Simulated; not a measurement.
# Which transitions make the dielectric constant of PbS?

Galena (PbS), cubic, space group Fm3̄m (No. 225); a = 5.930 Å. The program computed the response with r²SCAN, for independent particles, on a mesh of 10 × 10 × 10 k-points with the bands interpolated in between, with Gaussian lines of 0.17 eV full width.

By the Kramers–Kronig relation, ε₂ at all energies fixes ε₁ at zero, which with the ions held still is ε∞.

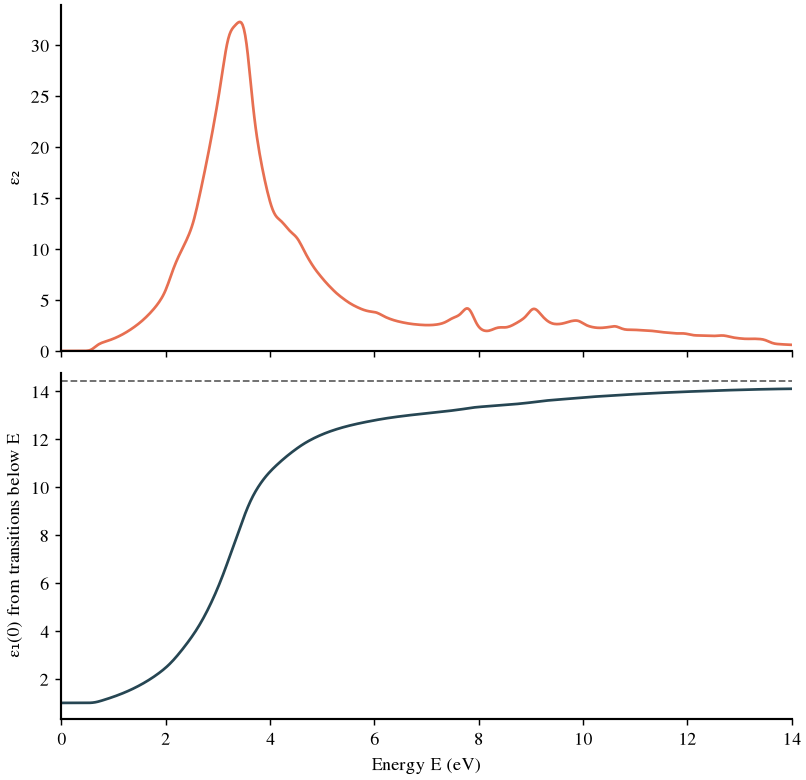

The lower curve adds up the transitions by ε₁(0) = 1 + (2/π) ∫ ε₂(E)/E dE, from zero to the energy on the axis. The dashed line marks where the run's own curve of ε₁ starts, 14.45. Half of what exceeds 1 is reached at 3.3 eV; transitions above 8 eV add 1.10. The integral ends at 14.10, so a small part comes from transitions beyond the plot. Weighted with E instead of 1/E, the same integral counts electrons: up to 14 eV it comes to 9.1 electrons for each PbS.

Without local fields ε∞ as a rule comes out larger than with them. Two errors of the gap work against each other: r²SCAN as a rule makes it too small, and leaving out spin–orbit coupling, which is sizeable for Pb, as a rule makes it too large.

The run (SCF, optical response and bands, r2SCAN, PbS, 2 atoms, k-mesh 7×7×7, cutoff 500 eV, dense mesh 10×10×10) took 8.9 s on 4 threads of Arm Neoverse V2, shared host.
